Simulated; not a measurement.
# NaCaNbSnO6: where the electrons are, part 2 of 2

Aim: see in NaCaNbSnO6 how the density differs from that of free atoms, which states sit where, where a hole goes, how the functional moves the density and where an added electron goes. The geometry is as listed and is not relaxed.

DFT PBE, scalar-relativistic, plane waves, PAW.

### Step 5. Removing 0.25 electron a cell

A uniform background keeps the cell neutral, and the atoms stay fixed.

File input.yaml:

```yaml
crystal:
  lattice:
    - [0.0, 4.03806153, 4.03806153]
    - [4.03806153, 0.0, 4.03806153]
    - [4.03806153, 4.03806153, 0.0]
  atoms:
    - { symbol: Na, position: [0.25, 0.25, 0.25] }
    - { symbol: Ca, position: [0.75, 0.75, 0.75] }
    - { symbol: Nb, position: [0.0, 0.0, 0.0] }
    - { symbol: Sn, position: [0.5, 0.5, 0.5] }
    - { symbol: O, position: [0.75338537, 0.24661463, 0.24661463] }
    - { symbol: O, position: [0.24661463, 0.75338537, 0.75338537] }
    - { symbol: O, position: [0.75338537, 0.75338537, 0.24661463] }
    - { symbol: O, position: [0.24661463, 0.24661463, 0.75338537] }
    - { symbol: O, position: [0.24661463, 0.75338537, 0.24661463] }
    - { symbol: O, position: [0.75338537, 0.24661463, 0.75338537] }
total_charge: 0.25
basis:
  ecutwfc: 420
  fft_grid_basis: typed
kpoints:
  mp_grid: { grid: [6, 6, 6] }
hamiltonian:
  xc: pbe
  pseudopotentials: { kind: paw }
scf:
  occupations: { method: gaussian, width: 0.05 }
output:
  forces: true
  stress: true
  eigenvalues: true
  bader: true
  write_density: true
  volumetric_format: npy
```

Launch:

```
$ dft run input.yaml --threads 2 --pin off --max-ram 4096MiB --backend cpu --events-out ev --progress --plain --runs-dir out
```

Output, cut to the lines that bear on the results:

```text
Warning: RAYON_NUM_THREADS=2 ignored (pool sized by the plan → 2); use --threads N
[...]
Pseudopotentials: kind: paw
Pseudopotential: Na, paw, valence charge 9, recommended cutoff 420 eV (normal), Na.paw
Pseudopotential: Ca, paw, valence charge 10, recommended cutoff 420 eV (normal), Ca.paw
Pseudopotential: Nb, paw, valence charge 13, recommended cutoff 420 eV (normal), Nb.paw
Pseudopotential: Sn, paw, valence charge 14, recommended cutoff 420 eV (normal), Sn.paw
Pseudopotential: O, paw, valence charge 6, recommended cutoff 420 eV (normal), O.paw
Functional definition: PBE
[...]
Crystal: 10 atoms, lattice volume = 131.689 Å³
Basis set: ecut = 420 eV, 2637 PW (Γ), exchange–correlation on 80×80×80 points (8 copies of the dense FFT grid, shifted against one another)
Bands: 51, of which v1, the nominal top of the filled ones, is band 41 counted from 1 (40 counted from 0)
[...]
  atom   4  Sn    -0.00000000     0.00000000     0.00000000
  atom   5  O     -0.40500009    -0.00000000    -0.00000000
  atom   6  O      0.40500009     0.00000000    -0.00000000
  atom   7  O     -0.00000000     0.00000000     0.40500009
  atom   8  O      0.00000000    -0.00000000    -0.40500009
[...]
--- Stress (GPa, compression-positive) ---
       -1.043748       0.000000      -0.000000
        0.000000      -1.043748       0.000000
       -0.000000       0.000000      -1.043748
  P = ⅓ Tr σ = -1.0437 GPa (-10.437 kbar)
--- Band table (eV; the first three rows and the last of 16) ---
[...]
--- Bader charges: 10 sites ---
  site symbol  charge [e]  shift [e]
     0     Na      0.8994     0.0000
     1     Ca      1.6483     0.0000
     2     Nb      2.7803     0.0030
     3     Sn      2.5122     0.0167
     4      O     -1.2650     0.0033
     5      O     -1.2650     0.0033
     6      O     -1.2650     0.0033
     7      O     -1.2650     0.0033
     8      O     -1.2650     0.0033
     9      O     -1.2650     0.0033
  estimated error of the sums over rays = 7.3e-4 e
```

It took 65 s on 2 threads of Arm Neoverse N1, shared host; peak memory 0.43 GiB.

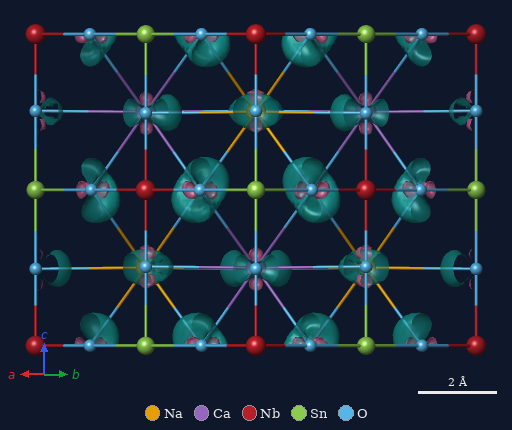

Where the hole sits when 0.25 electron is taken from the 10-atom cell (uniform compensating background, atoms fixed); the change of density for each carrier, counted positive where the carrier is: teal surfaces at +0.02 and pink ones at −0.02 1/Å³, in the conventional cell seen along [110].

*On which atoms does the carrier sit?*

In space (atomic cells sized by Bader volumes, not orbital character) the change of density that the hole brings, screening included, divides as O about 80 %, Ca little, Nb little, Sn little and Na little; this need not match the band edge's orbital character.
Outside the cores it is densest at the edge of the O core regions.
There is almost no counter-flow of charge.

### Step 6. The same cell with LDA

File input.yaml:

```yaml
crystal:
  lattice:
    - [0.0, 4.03806153, 4.03806153]
    - [4.03806153, 0.0, 4.03806153]
    - [4.03806153, 4.03806153, 0.0]
  atoms:
    - { symbol: Na, position: [0.25, 0.25, 0.25] }
    - { symbol: Ca, position: [0.75, 0.75, 0.75] }
    - { symbol: Nb, position: [0.0, 0.0, 0.0] }
    - { symbol: Sn, position: [0.5, 0.5, 0.5] }
    - { symbol: O, position: [0.75338537, 0.24661463, 0.24661463] }
    - { symbol: O, position: [0.24661463, 0.75338537, 0.75338537] }
    - { symbol: O, position: [0.75338537, 0.75338537, 0.24661463] }
    - { symbol: O, position: [0.24661463, 0.24661463, 0.75338537] }
    - { symbol: O, position: [0.24661463, 0.75338537, 0.24661463] }
    - { symbol: O, position: [0.75338537, 0.24661463, 0.75338537] }
basis:
  ecutwfc: 420
  fft_grid_basis: typed
kpoints:
  mp_grid: { grid: [6, 6, 6] }
hamiltonian:
  xc: lda
  pseudopotentials: { kind: paw }
scf:
  occupations: { method: gaussian, width: 0.05 }
output:
  forces: true
  stress: true
  eigenvalues: true
  bader: true
  write_density: true
  volumetric_format: npy
```

Launch:

```
$ dft run input.yaml --threads 2 --pin off --max-ram 4096MiB --backend cpu --events-out ev --progress --plain --runs-dir out
```

Output, cut to the lines that bear on the results:

```text
Warning: RAYON_NUM_THREADS=2 ignored (pool sized by the plan → 2); use --threads N
[...]
[... 6 set-up lines as earlier in the session ...]
Functional definition: SPW92
[...]
Crystal: 10 atoms, lattice volume = 131.689 Å³
Basis set: ecut = 420 eV, 2637 PW (Γ)
Bands: 51, of which v1, the nominal top of the filled ones, is band 41 counted from 1 (40 counted from 0)
[... 2 set-up lines as earlier in the session ...]
[...]
  atom   4  Sn    -0.00000000     0.00000000    -0.00000000
  atom   5  O     -0.42398599    -0.00000000    -0.00000000
  atom   6  O      0.42398599     0.00000000    -0.00000000
  atom   7  O     -0.00000000     0.00000000     0.42398599
  atom   8  O     -0.00000000    -0.00000000    -0.42398599
[...]
--- Stress (GPa, compression-positive) ---
      -11.216061      -0.000000      -0.000000
       -0.000000     -11.216061       0.000000
       -0.000000       0.000000     -11.216061
  P = ⅓ Tr σ = -11.2161 GPa (-112.161 kbar)
--- Band table (eV; the first three rows and the last of 16) ---
[...]
--- Bader charges: 10 sites ---
  site symbol  charge [e]  shift [e]
     0     Na      0.8904     0.0000
     1     Ca      1.6144     0.0000
     2     Nb      2.7258     0.0031
     3     Sn      2.4296     0.0164
     4      O     -1.2767     0.0033
     5      O     -1.2767     0.0033
     6      O     -1.2767     0.0033
     7      O     -1.2767     0.0033
     8      O     -1.2767     0.0033
     9      O     -1.2767     0.0033
  estimated error of the sums over rays = 7.0e-4 e
```

Wall time 62 s (2 threads of Arm Neoverse N1, shared host); peak memory 0.41 GiB.

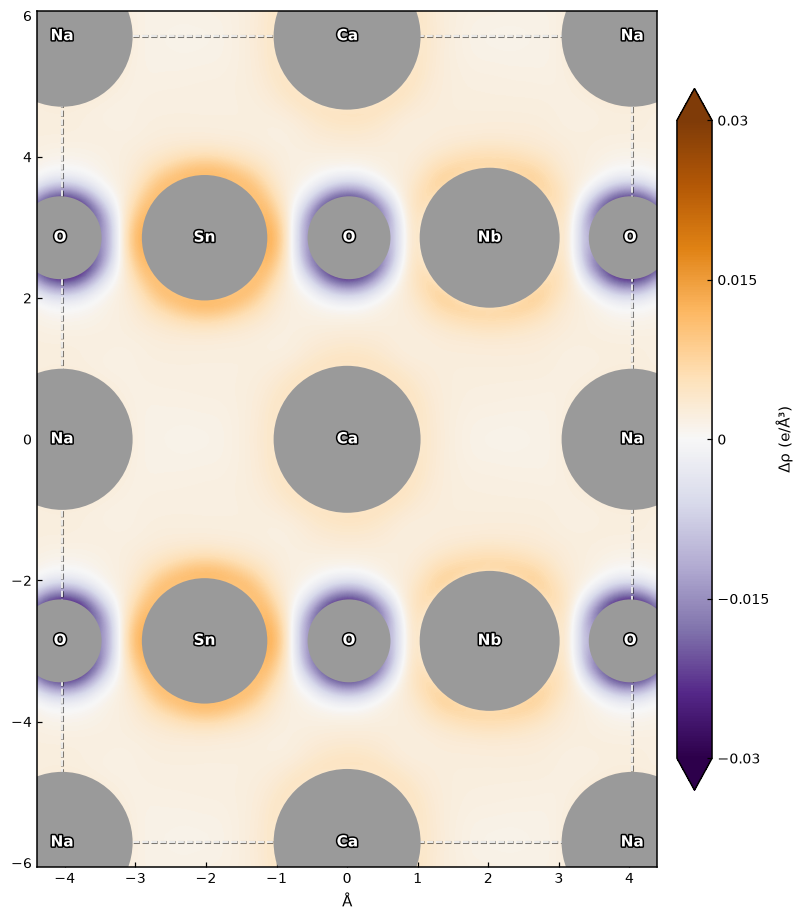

NaCaNbSnO₆: difference of two self-consistent densities at the same geometry, ρ(LDA) − ρ(PBE), on the (110) plane of the conventional cell. Grey discs cover the cores, where the PAW densities can't be compared.

Both runs: unnamed code, plane waves and PAW, same cutoff and k-points.

*What differs between the two levels of theory?*

LDA has more density at the edge of the Sn core regions (up to 0.01 e/Å³) and less at the edge of the O core regions (by 0.02 e/Å³). Bader charges are Na +0.90, Ca +1.64, Nb +2.76, Sn +2.50 and O −1.30 e with PBE and Na +0.89, Ca +1.61, Nb +2.73, Sn +2.43 and O −1.28 e with LDA. The gap on the mesh is 3.32 eV with PBE and 3.25 eV with LDA.

### Step 7. Adding 0.25 electron a cell

A uniform background keeps the cell neutral, and the atoms stay fixed.

File input.yaml:

```yaml
crystal:
  lattice:
    - [0.0, 4.03806153, 4.03806153]
    - [4.03806153, 0.0, 4.03806153]
    - [4.03806153, 4.03806153, 0.0]
  atoms:
    - { symbol: Na, position: [0.25, 0.25, 0.25] }
    - { symbol: Ca, position: [0.75, 0.75, 0.75] }
    - { symbol: Nb, position: [0.0, 0.0, 0.0] }
    - { symbol: Sn, position: [0.5, 0.5, 0.5] }
    - { symbol: O, position: [0.75338537, 0.24661463, 0.24661463] }
    - { symbol: O, position: [0.24661463, 0.75338537, 0.75338537] }
    - { symbol: O, position: [0.75338537, 0.75338537, 0.24661463] }
    - { symbol: O, position: [0.24661463, 0.24661463, 0.75338537] }
    - { symbol: O, position: [0.24661463, 0.75338537, 0.24661463] }
    - { symbol: O, position: [0.75338537, 0.24661463, 0.75338537] }
total_charge: -0.25
basis:
  ecutwfc: 420
  fft_grid_basis: typed
kpoints:
  mp_grid: { grid: [6, 6, 6] }
hamiltonian:
  xc: pbe
  pseudopotentials: { kind: paw }
scf:
  occupations: { method: gaussian, width: 0.05 }
output:
  forces: true
  stress: true
  eigenvalues: true
  bader: true
  write_density: true
  volumetric_format: npy
```

Launch:

```
$ dft run input.yaml --threads 2 --pin off --max-ram 4096MiB --backend cpu --events-out ev --progress --plain --runs-dir out
```

Output, cut to the lines that bear on the results:

```text
Warning: RAYON_NUM_THREADS=2 ignored (pool sized by the plan → 2); use --threads N
[...]
[... 7 set-up lines as earlier in the session ...]
[...]
Crystal: 10 atoms, lattice volume = 131.689 Å³
Basis set: ecut = 420 eV, 2637 PW (Γ), exchange–correlation on 80×80×80 points (8 copies of the dense FFT grid, shifted against one another)
Bands: 52, of which v1, the nominal top of the filled ones, is band 41 counted from 1 (40 counted from 0)
[...]
  atom   4  Sn    -0.00000000    -0.00000000    -0.00000000
  atom   5  O     -0.07946050    -0.00000000     0.00000000
  atom   6  O      0.07946050     0.00000000    -0.00000000
  atom   7  O     -0.00000000     0.00000000     0.07946050
  atom   8  O      0.00000000    -0.00000000    -0.07946050
[...]
--- Stress (GPa, compression-positive) ---
       -2.211523       0.000000      -0.000000
        0.000000      -2.211523       0.000000
       -0.000000       0.000000      -2.211523
  P = ⅓ Tr σ = -2.2115 GPa (-22.115 kbar)
--- Band table (eV; the first three rows and the last of 16) ---
[...]
--- Bader charges: 10 sites ---
  site symbol  charge [e]  shift [e]
     0     Na      0.8925     0.0000
     1     Ca      1.6141     0.0000
     2     Nb      2.6735     0.0030
     3     Sn      2.4814     0.0168
     4      O     -1.3186     0.0033
     5      O     -1.3186     0.0033
     6      O     -1.3186     0.0033
     7      O     -1.3186     0.0033
     8      O     -1.3186     0.0033
     9      O     -1.3186     0.0033
  estimated error of the sums over rays = 7.5e-4 e
```

Run time: 67 s. Hardware: 2 threads of Arm Neoverse N1, shared host; peak memory 0.44 GiB.

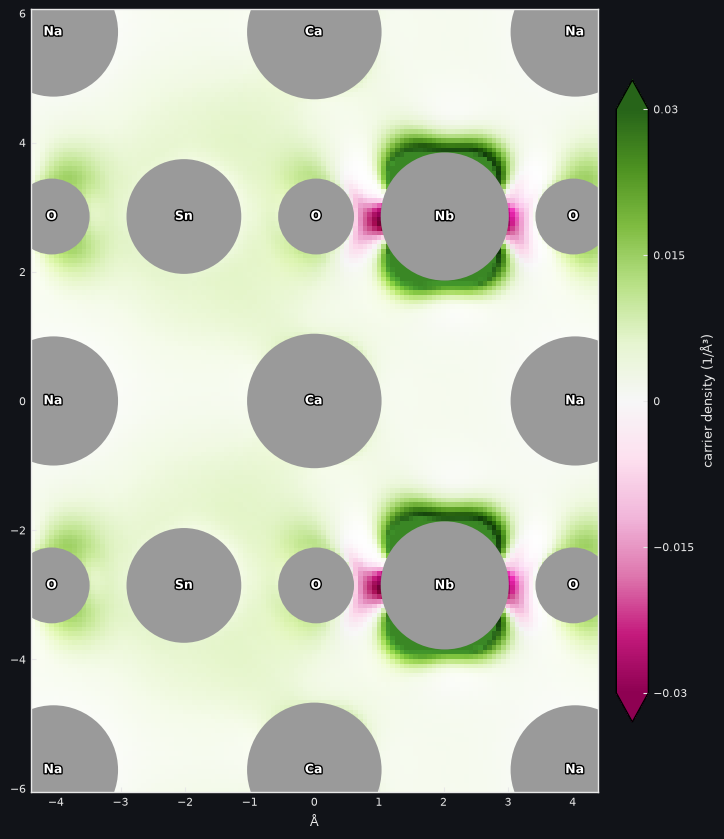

Where the extra electron sits when 0.25 electron is added to the 10-atom cell (uniform compensating background, atoms fixed); the change of density for each carrier, counted positive where the carrier is: a map on the (011) plane of the conventional cell, with grey discs over the atomic cores.

*On which atoms does the carrier sit?*

- In space (atomic cells sized by Bader volumes, not orbital character) the change of density that the added electron brings, screening included, divides as O about 60 %, Nb about 20 %, Ca about 10 %, Sn little and Na little; this need not match the band edge's orbital character.
- Outside the cores it is densest at the edge of the Nb core regions.
- There is almost no counter-flow of charge.

### Step 8. Summary of results

What follows sums up all 2 parts.

```
                         quantity                                              value
                  gap on the mesh                                            3.32 eV
                         pressure                                           -2.3 GPa
                    Bader charges  Na +0.90, Ca +1.64, Nb +2.76, Sn +2.50, O -1.30 e
      the top of the valence band                                   O 2p (over 95 %)
the bottom of the conduction band                       Nb 4d (70 %) and O 2p (25 %)
                         with LDA          gap 3.25 eV, -11.2 GPa, 62 s against 67 s
```

In space (atomic cells sized by Bader volumes, not orbital character) the change of density that the hole brings, screening included, divides as O about 80 %, Ca little, Nb little, Sn little and Na little; this need not match the band edge's orbital character. LDA has more density at the edge of the Sn core regions (up to 0.01 e/Å³) and less at the edge of the O core regions (by 0.02 e/Å³). In space (atomic cells sized by Bader volumes, not orbital character) the change of density that the added electron brings, screening included, divides as O about 60 %, Nb about 20 %, Ca about 10 %, Sn little and Na little; this need not match the band edge's orbital character. The final runs have no spin polarisation, so no magnetic state was tried and one may lie lower.

The gaps are Kohn-Sham values of a semilocal functional, not quasiparticle or optical gaps. Such gaps usually fall short of the measured ones.
